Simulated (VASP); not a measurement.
# TlCrF3 under several levels and settings

Aim: see what TlCrF3 gives as the level of theory, the job and the settings change. The steps: rough relaxation of the start cell, second relaxation, reference run, relaxing cell and atoms (revPBE + D3, atoms displaced), bands along the symmetry lines (BEEF-vdW + SOC, atoms displaced), changed input, elastic tensor by finite strains (BLYP + D2), self-consistent run (PBE + rVV10 + U, through ASE) and single point with fields (r2SCAN + U). The cell is invented: it takes the structure of a Materials Project entry for KCrF3 (space group 123 there), with some of its atoms replaced by other elements, volume scaled by an estimate. It may not be a known or stable phase.

Calculated with VASP 6.6.1; PBE, spin-polarised from a ferromagnetic start (one magnetic atom a cell); plane waves and PAW (Tl_d, Cr_pv, F), in the first sound run; inputs show where later runs differ.

### Step 1. Starting point

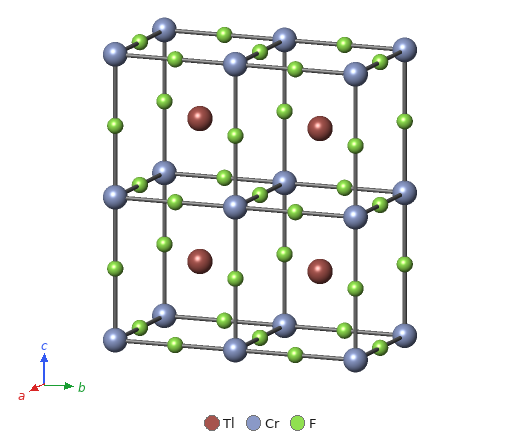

The starting structure, seen slightly off an axis (thallium brown, chromium light blue, fluorine green). 1×2×2 cells are drawn. Some periodic images of atoms are drawn too.

Coordinates:

```xyz
5
Lattice="4.0162 0.0000 0.0000 0.0000 4.0162 0.0000 0.0000 0.0000 4.5136" Properties=species:S:1:pos:R:3 pbc="T T T"
Tl    2.0081    2.0081    2.2568
Cr    0.0000    0.0000    0.0000
F     0.0000    0.0000    2.2568
F     0.0000    2.0081    0.0000
F     2.0081    0.0000    0.0000
```

### Step 2. Rough relaxation of the start cell

The start is only an estimate, so a cheap relaxation brings it near a minimum before any careful run. PBE, the usual starting point, adds the gradient of the density.

Input file INCAR:

```
SYSTEM = TlCrF3
PREC = Normal
ENCUT = 520
EDIFF = 1E-05
NELM = 60
ISMEAR = -1
SIGMA = 0.05
LREAL = .FALSE.
ALGO = Fast
GGA = PE
NBANDS = 31
ISPIN = 2
MAGMOM = 0 3 0 0 0
LMAXMIX = 4
LORBIT = 11
LWAVE = .FALSE.
LCHARG = .FALSE.
KPAR = 2
IBRION = 2
NSW = 40
ISIF = 3
EDIFFG = -0.04
```

Input file POSCAR:

```
TlCrF3
1.0
    4.0161750000      0.0000000000      0.0000000000
    0.0000000000      4.0161750000      0.0000000000
    0.0000000000      0.0000000000      4.5136110000
Tl Cr F
1 1 3
Direct
    0.5000000000      0.5000000000      0.5000000000
    0.0000000000      0.0000000000      0.0000000000
    0.0000000000      0.0000000000      0.5000000000
    0.0000000000      0.5000000000      0.0000000000
    0.5000000000      0.0000000000      0.0000000000
```

Input file KPOINTS:

```
Automatic mesh
0
Gamma
4 4 4
0 0 0
```

The projector-augmented-wave data sets are Tl_d, Cr_pv and F (PBE family, release 64).

On the command line:

```
mpirun -np 2 vasp_std
```

Log:

```text
[banner, memory and clock lines left out]
running    2 mpi-ranks, on    1 nodes
 distrk:  each k-point on    1 cores,    2 groups
 distr:  one band on    1 cores,    1 groups

 POSCAR found type information on POSCAR TlCrF
 POSCAR found :  3 types and       5 ions
 LDA part: xc-table for (Slater+PW92), standard interpolation
 POSCAR, INCAR and KPOINTS ok, starting setup
 FFT: planning ... GRIDC
 FFT: planning ... GRID_SOFT
 FFT: planning ... GRID
 WAVECAR not read
 entering main loop
       N       E                     dE             d eps       ncg     rms          rms(c)
DAV:   1     0.444891471010E+03    0.44489E+03   -0.25129E+04  2232   0.150E+03
DAV:   2    -0.101533258758E+01   -0.44591E+03   -0.42408E+03  2523   0.421E+02
DAV:   3    -0.297519063752E+02   -0.28737E+02   -0.28469E+02  2561   0.113E+02
DAV:   4    -0.301046634548E+02   -0.35276E+00   -0.35238E+00  2564   0.133E+01
DAV:   5    -0.301108697524E+02   -0.62063E-02   -0.62034E-02  2719   0.173E+00    0.158E+01
RMM:   6    -0.277598456156E+02    0.23510E+01   -0.16827E+01  2287   0.232E+01    0.155E+01
RMM:   7    -0.274387959415E+02    0.32105E+00   -0.17758E+00  2233   0.844E+00    0.840E+00
RMM:   8    -0.273720636624E+02    0.66732E-01   -0.27642E-01  2247   0.302E+00    0.432E+00
RMM:   9    -0.273523602574E+02    0.19703E-01   -0.12818E-01  2239   0.224E+00    0.112E+00
RMM:  10    -0.273515239247E+02    0.83633E-03   -0.41860E-02  2265   0.132E+00    0.506E-01
RMM:  11    -0.273525219417E+02   -0.99802E-03   -0.54135E-03  2270   0.512E-01    0.147E-01
RMM:  12    -0.273528719050E+02   -0.34996E-03   -0.10017E-03  2349   0.213E-01    0.696E-02
RMM:  13    -0.273529595976E+02   -0.87693E-04   -0.28071E-04  2230   0.964E-02    0.535E-02
RMM:  14    -0.273530013275E+02   -0.41730E-04   -0.75335E-05  1819   0.472E-02    0.330E-02
RMM:  15    -0.273530177460E+02   -0.16419E-04   -0.30262E-05  1519   0.321E-02    0.107E-02
RMM:  16    -0.273530186936E+02   -0.94751E-06   -0.76261E-06  1329   0.121E-02
   1 F= -.27353019E+02 E0= -.27348914E+02  d E =-.273530E+02  mag=     3.9995
 curvature:   0.00 expect dE= 0.000E+00 dE for cont linesearch  0.000E+00
 trial: gam= 0.00000 g(F)=  0.000E+00 g(S)=  0.209E+00 ort = 0.000E+00 (trialstep = 0.100E+01)
 search vector abs. value=  0.209E+00
 bond charge predicted
       N       E                     dE             d eps       ncg     rms          rms(c)
DAV:   1    -0.300859828647E+02   -0.27330E+01   -0.59257E+01  2400   0.636E+01    0.131E+01
RMM:   2    -0.275924648365E+02    0.24935E+01   -0.65467E+00  2233   0.172E+01    0.671E+00
RMM:   3    -0.274834430373E+02    0.10902E+00   -0.10624E+00  2234   0.695E+00    0.329E+00
RMM:   4    -0.274604910914E+02    0.22952E-01   -0.11759E-01  2283   0.224E+00    0.189E+00
RMM:   5    -0.274478870680E+02    0.12604E-01   -0.29931E-02  2240   0.129E+00    0.905E-01
RMM:   6    -0.274466917117E+02    0.11954E-02   -0.94645E-03  2272   0.709E-01    0.271E-01
RMM:   7    -0.274466359443E+02    0.55767E-04   -0.23148E-03  2278   0.319E-01    0.111E-01
RMM:   8    -0.274466731666E+02   -0.37222E-04   -0.37116E-04  2257   0.141E-01    0.395E-02
RMM:   9    -0.274466743113E+02   -0.11448E-05   -0.71091E-05  1907   0.616E-02
   2 F= -.27446674E+02 E0= -.27441504E+02  d E =-.936556E-01  mag=     4.0000
[...]
3 F= -.27447086E+02 E0= -.27441996E+02  d E =-.940678E-01  mag=     4.0000
[...]
4 F= -.27454617E+02 E0= -.27449212E+02  d E =-.753021E-02  mag=     4.0000
[...]
5 F= -.27469415E+02 E0= -.27462767E+02  d E =-.223285E-01  mag=     4.0000
[...]
6 F= -.27461414E+02 E0= -.27450898E+02  d E =-.143280E-01  mag=     3.9998
[...]
7 F= -.27471792E+02 E0= -.27462987E+02  d E =-.247053E-01  mag=     3.9999
 curvature:  -1.02 expect dE=-0.133E-02 dE for cont linesearch -0.117E-04
 ZBRENT: interpolating
 opt :   5.8416  next Energy=   -27.471826 (dE=-0.247E-01)
 bond charge predicted
       N       E                     dE             d eps       ncg     rms          rms(c)
DAV:   1    -0.274733643611E+02   -0.15761E-02   -0.77681E-02  2372   0.198E+00    0.352E-01
RMM:   2    -0.274719897631E+02    0.13746E-02   -0.14999E-03  2245   0.285E-01    0.208E-01
RMM:   3    -0.274719209286E+02    0.68835E-04   -0.41294E-04  2234   0.136E-01    0.126E-01
RMM:   4    -0.274718905409E+02    0.30388E-04   -0.81849E-05  2085   0.685E-02    0.835E-02
RMM:   5    -0.274718537653E+02    0.36776E-04   -0.26656E-05  1530   0.366E-02    0.402E-02
RMM:   6    -0.274718430489E+02    0.10716E-04   -0.15254E-05  1371   0.268E-02    0.124E-02
RMM:   7    -0.274718424668E+02    0.58206E-06   -0.33482E-06  1191   0.142E-02
   8 F= -.27471842E+02 E0= -.27463290E+02  d E =-.247560E-01  mag=     3.9999
 curvature:  -2.96 expect dE=-0.268E-02 dE for cont linesearch -0.475E-05
 trial: gam= 0.18415 g(F)=  0.127E-62 g(S)=  0.906E-03 ort =-0.116E-03 (trialstep = 0.196E+01)
 search vector abs. value=  0.115E-02
 reached required accuracy - stopping structural energy minimisation
```

Wall time 43 s (2 MPI ranks of Intel Xeon 6975P-C (Granite Rapids), shared host); peak memory 0.39 GiB; 83 s of CPU time.

The logs omit lines about the potential files and the build; timing stands in the text.

From OUTCAR (step 2):

```text
ion  position               nearest neighbor table
   1  0.500  0.500  0.500-   3 2.84   3 2.84   3 2.84   3 2.84   5 3.02   4 3.02   5 3.02   5 3.02
                             5 3.02   4 3.02   4 3.02   4 3.02   2 3.63   2 3.63   2 3.63   2 3.63
   2  0.000  0.000  0.000-   4 2.01   5 2.01   4 2.01   5 2.01   3 2.26   3 2.26   1 3.63   1 3.63
                             1 3.63   1 3.63   1 3.63   1 3.63   1 3.63   1 3.63
   3  0.000  0.000  0.500-   2 2.26   2 2.26   1 2.84   1 2.84   1 2.84   1 2.84
   4  0.000  0.500  0.000-   2 2.01   2 2.01   1 3.02   1 3.02   1 3.02   1 3.02
   5  0.500  0.000  0.000-   2 2.01   2 2.01   1 3.02   1 3.02   1 3.02   1 3.02

  LATTYP: Found a simple tetragonal cell.
 ALAT       =     4.0161750000
 C/A-ratio  =     1.1238581486

 Subroutine GETGRP returns: Found 16 space group operations
 (whereof 16 operations were pure point group operations)

The static configuration has the point symmetry D_4h.

 Found     18 irreducible k-points:

   k-points           NKPTS =     18   k-points in BZ     NKDIM =     18   number of bands    NBANDS=     31

   dimension x,y,z NGX =    24 NGY =   24 NGZ =   28
   dimension x,y,z NGXF=    48 NGYF=   48 NGZF=   56

   ENCUT  =  520.0 eV  38.22 Ry    6.18 a.u.   7.47  7.47  8.39*2*pi/ulx,y,z

   NELECT =      46.0000    total number of electrons

 k-points in reciprocal lattice and weights: Automatic mesh
   0.00000000  0.00000000  0.00000000       0.016
   0.25000000  0.00000000  0.00000000       0.062
   0.50000000  0.00000000  0.00000000       0.031
   0.25000000  0.25000000  0.00000000       0.062
   0.50000000  0.25000000  0.00000000       0.062
   0.50000000  0.50000000  0.00000000       0.016
   0.00000000  0.00000000  0.25000000       0.031
   0.25000000  0.00000000  0.25000000       0.125
   0.50000000  0.00000000  0.25000000       0.062
[...]
0.50000000  0.25000000  0.50000000       0.062
   0.50000000  0.50000000  0.50000000       0.016

 average (electrostatic) potential at core
       1 -84.9007       2 -71.0029       3 -75.6083       4 -75.8773       5 -75.8773

 E-fermi :   5.4569

 spin component 1
 k-point     1 :       0.0000    0.0000    0.0000
  band No.  band energies     occupation
    ...
     22       3.5380      1.00000
     23       3.6268      1.00000
     24       3.6268      1.00000
     25       4.5459      1.00000
     26       4.6049      1.00000
     27       9.7051      0.00000
     28       9.7071      0.00000
     29      10.0755      0.00000
     30      10.0755      0.00000
     31      10.9176      0.00000

 k-point     2 :       0.2500    0.0000    0.0000
  band No.  band energies     occupation
    ...
     22       3.6267      1.00000
     23       3.8153      1.00000
     24       3.9019      1.00000
     25       4.5606      1.00000
     26       5.0814      0.99945
     27       7.5620      0.00000
     28       9.6323      0.00000
     29       9.9753      0.00000
     30      10.8908      0.00000
     31      11.0928      0.00000

 k-point     3 :       0.5000    0.0000    0.0000
  band No.  band energies     occupation
    ...
     22       3.6266      1.00000
     23       4.0770      1.00000
     24       4.1622      1.00000
     25       4.5508      1.00000
     26       4.9906      0.99991
     27       6.5159      0.00000
     28       9.5613      0.00000
     29       9.8745      0.00000
     30      10.9108      0.00000
     31      12.4339      0.00000

 k-point     4 :       0.2500    0.2500    0.0000
  band No.  band energies     occupation
    ...
     21       1.0299      1.00000
     22       3.8931      1.00000
     23       3.9196      1.00000
     24       4.0280      1.00000
     25       4.7353      1.00000
     26       5.5594      0.11404
     27       7.5176      0.00000
     28       8.2814      0.00000
     29       9.4889      0.00000
     30      10.9096      0.00000
    ...

 k-point     5 :       0.5000    0.2500    0.0000
  band No.  band energies     occupation
    ...
     21       1.4225      1.00000
     22       3.9110      1.00000
     23       4.1722      1.00000
     24       4.2500      1.00000
     25       4.7507      1.00000
     26       5.8297      0.00058
     27       6.8246      0.00000
     28       8.2970      0.00000
     29       9.3434      0.00000
     30      10.9110      0.00000
    ...

 k-point     6 :       0.5000    0.5000    0.0000
  band No.  band energies     occupation
    ...
     21       1.2702      1.00000
     22       4.1829      1.00000
     23       4.1829      1.00000
     24       4.4431      1.00000
     25       4.8665      0.99999
     26       6.5873      0.00000
     27       7.2652      0.00000
     28       7.2652      0.00000
     29       9.1239      0.00000
     30      10.9107      0.00000
    ...

  Total        0.1947786      0.1947786      0.1341710      0.0000000     -0.0000000      0.0000000
  in kB        4.0934728      4.0934728      2.8197417      0.0000000     -0.0000000      0.0000000
  external PRESSURE =       3.6688957 kB  Pullay stress =       0.0000000 kB

  energy-cutoff  :      520.00
  volume of cell :       76.24
      direct lattice vectors                 reciprocal lattice vectors
     4.193390543  0.000000000 -0.000000000     0.238470514  0.000000000  0.000000000
     0.000000000  4.193390543  0.000000000     0.000000000  0.238470514  0.000000000
     0.000000000 -0.000000000  4.335402178     0.000000000  0.000000000  0.230659108

 POSITION                                       TOTAL-FORCE (eV/Angst)
 -----------------------------------------------------------------------------------
      2.09670      2.09670      2.16770         0.000000     -0.000000      0.000000
      0.00000      0.00000      0.00000         0.000000     -0.000000      0.000000
      0.00000     -0.00000      2.16770         0.000000     -0.000000      0.000000
      0.00000      2.09670      0.00000         0.000000      0.000000      0.000000
      2.09670      0.00000     -0.00000         0.000000     -0.000000      0.000000
 -----------------------------------------------------------------------------------
    total drift:                                0.000000      0.000000     -0.000000

  FREE ENERGIE OF THE ION-ELECTRON SYSTEM (eV)
  ---------------------------------------------------
  free  energy   TOTEN  =       -27.4718424668 eV

  energy  without entropy=      -27.4547372590  energy(sigma->0) =      -27.46328986

 reached required accuracy - stopping structural energy minimisation

 total charge
# of ion       s       p       d       tot
------------------------------------------
    1        1.337   0.088   9.678  11.102
    2        0.162   6.145   4.094  10.402
    3        1.742   4.328   0.000   6.071
    4        1.741   4.342   0.000   6.082
    5        1.741   4.342   0.000   6.082
--------------------------------------------------
tot          6.723  19.244  13.772  39.739

 magnetization (x)
# of ion       s       p       d       tot
------------------------------------------
    1       -0.000   0.007   0.001   0.008
    2        0.029   0.019   3.646   3.694
    3        0.006   0.011   0.000   0.017
    4        0.005   0.009   0.000   0.014
    5        0.005   0.009   0.000   0.014
--------------------------------------------------
tot          0.045   0.055   3.647   3.747

[... 6 further parts left out ...]
```

CONTCAR:

```
TlCrF3
   1.00000000000000
     4.1933905432117129    0.0000000000000000   -0.0000000000000000
     0.0000000000000000    4.1933905432117129    0.0000000000000000
     0.0000000000000000   -0.0000000000000000    4.3354021776068112
  Tl              Cr              F
     1     1     3
Direct
     0.5000000000000000    0.5000000000000000    0.5000000000000000
     0.0000000000000000    0.0000000000000000    0.0000000000000000
     0.0000000000000000    0.0000000000000000    0.5000000000000000
     0.0000000000000000    0.5000000000000000    0.0000000000000000
     0.5000000000000000    0.0000000000000000    0.0000000000000000
```

The cell holds one magnetic atom, so no antiferromagnetic order fits into it. The k-mesh is coarse for a metal. LASPH is off, so gradient terms of the non-spherical density inside the spheres are left out; for open d or f shells this can shift gaps and moments. This relaxation is a rough one on cheap settings, only to bring the start near its minimum. Oxides and halides of Cr are often magnetic insulators, and a metal at this level, without U or exact exchange, may be an artefact. The run keeps the 16 symmetry operations of its start, so it cannot find a distortion of lower symmetry.

Step by step:

| step | energy less that of the first step (eV) | largest force (eV/Å) | pressure (GPa) | volume (Å³) |
| --- | --- | --- | --- | --- |
| 1 | 0.0000 | 0.0000 | 5.45 | 72.80 |
| 2 | -0.0937 | 0.0000 | -0.79 | 78.14 |
| 3 | -0.0941 | 0.0000 | -0.40 | 77.76 |
| 4 | -0.1016 | 0.0000 | -0.33 | 77.52 |
| 5 | -0.1164 | 0.0000 | -0.01 | 76.75 |
| 6 | -0.1084 | 0.0000 | 1.36 | 75.07 |
| 7 | -0.1188 | 0.0000 | 0.44 | 76.18 |
| 8 | -0.1188 | 0.0000 | 0.37 | 76.24 |

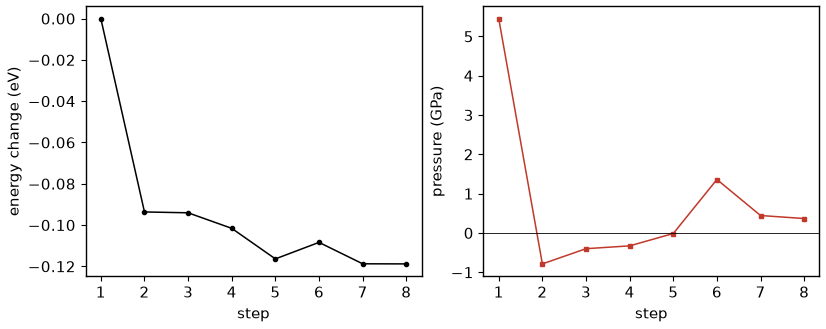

Energy and pressure along the relaxation.

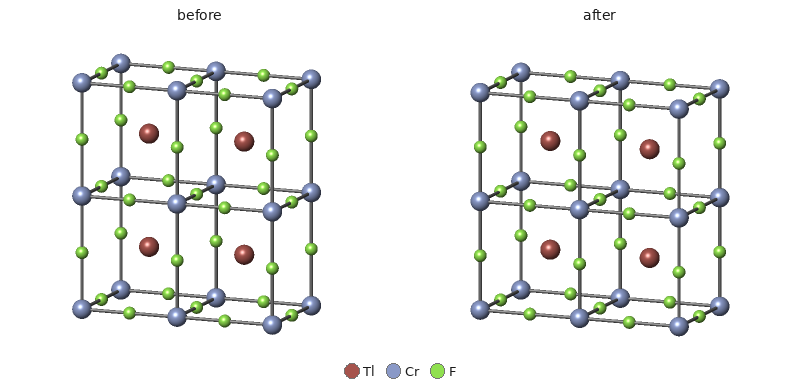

The structure before and after the relaxation, drawn at the same scale.

| conventional cell, symmetrised | before | after | change |
| --- | --- | --- | --- |
| a (Å) | 4.016 | 4.193 | +4.4 % |
| b (Å) | 4.016 | 4.193 | +4.4 % |
| c (Å) | 4.514 | 4.335 | -3.9 % |
| volume (Å³/atom) | 14.56 | 15.25 | +4.7 % |

Final coordinates:

```xyz
5
Lattice="4.1934 0.0000 0.0000 0.0000 4.1934 0.0000 0.0000 0.0000 4.3354" Properties=species:S:1:pos:R:3 pbc="T T T"
Tl    2.0967    2.0967    2.1677
Cr    0.0000    0.0000    0.0000
F     0.0000    0.0000    2.1677
F     0.0000    2.0967    0.0000
F     2.0967    0.0000    0.0000
```

This step gave:

```yaml
electrons: 46
bands: 31
irreducible_k_points: 18
symmetry_operations: 16
free_energy_toten: -27.47 eV
energy_at_zero_smearing: -27.46 eV
fermi_energy: 5.457 eV
pressure: 0.3669 GPa
moment_of_the_cell_from_the_last_line_of_the_log: 4.000 μB
metallic: yes
scf_cycles_over_all_ionic_steps: 74
```

Spin moment in the PAW sphere by atom:

| atom | spin moment in the PAW sphere (μB) |
| --- | --- |
| Tl1 | 0.01 |
| Cr2 | 3.69 |
| F3 | 0.02 |
| F4 | 0.01 |
| F5 | 0.01 |

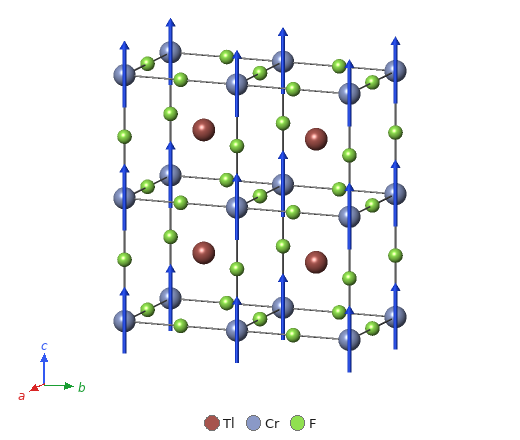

Spin moment in the PAW sphere as arrows, the longest 3.69 μB. Up and down stand for the sign. Arrows give size and sign along the axis of quantisation, drawn up and down the page. 1×2×2 cells are drawn. Some periodic images of atoms are drawn too.

It ends with forces that vanish by symmetry and a pressure of 0.37 GPa.

(Continued in part 2 of 6.)

[Lines on the potential files, build, host, timing and source positions are cut from VASP's logs without a mark.]

[Logs are printed without paths, hosts, clocks, repeated set-up lines and the standing remarks that a program may print on its own settings, such as how far it seeks lower states.]

[Hosts, paths, dates, database ids (printed as entryN), source tags and the programs' standing remarks are cut or masked in the printed files.]

[A measured line is paired with the nearest computed mode of its activity, which favours agreement.]

[In band tables of VASP the shares of atoms and orbitals are scaled to a sum of 1 inside the atoms' spheres.]
